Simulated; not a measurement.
# The crystal structure of TaAl₃

TaAl₃ (space group I4/mmm, No. 139), a = 3.829 Å and c = 8.503 Å. This is the relaxed structure, by PBEsol.

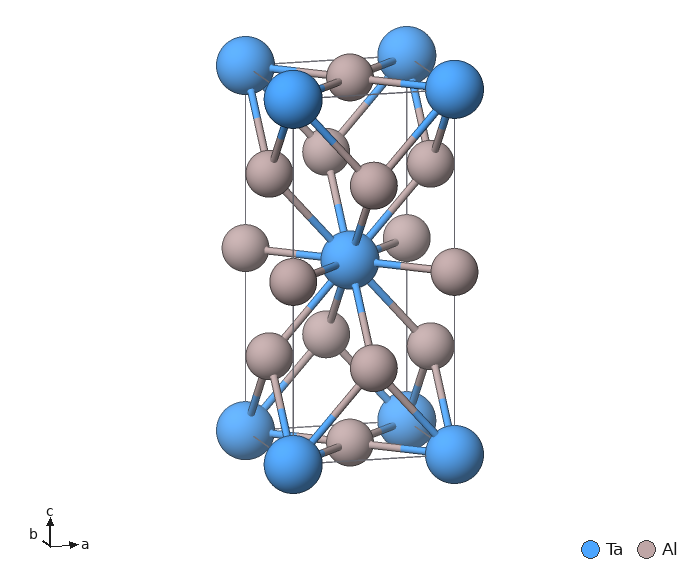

Thin lines mark the conventional cell.

Around each Ta lie twelve Al, at the corners of a cuboctahedron, four at 2.71 Å and eight at 2.86 Å. Of the 6 Al atoms in the cell, 2 have four Ta neighbours, 2.71 Å away, in a flat square. The other 4 have four Ta neighbours, 2.86 Å away.

The conventional cell holds 2 formula units in 124.7 Å³, which makes a density of 6.98 g/cm³. The structure is taken as given: this run doesn't tell whether it is the form that the compound takes at room conditions.

The run (cell relaxation, PBEsol, TaAl3, 4 atoms, k-mesh 14×14×14, cutoff 420 eV) took 13 s on 4 threads of Arm Neoverse V1, shared host.
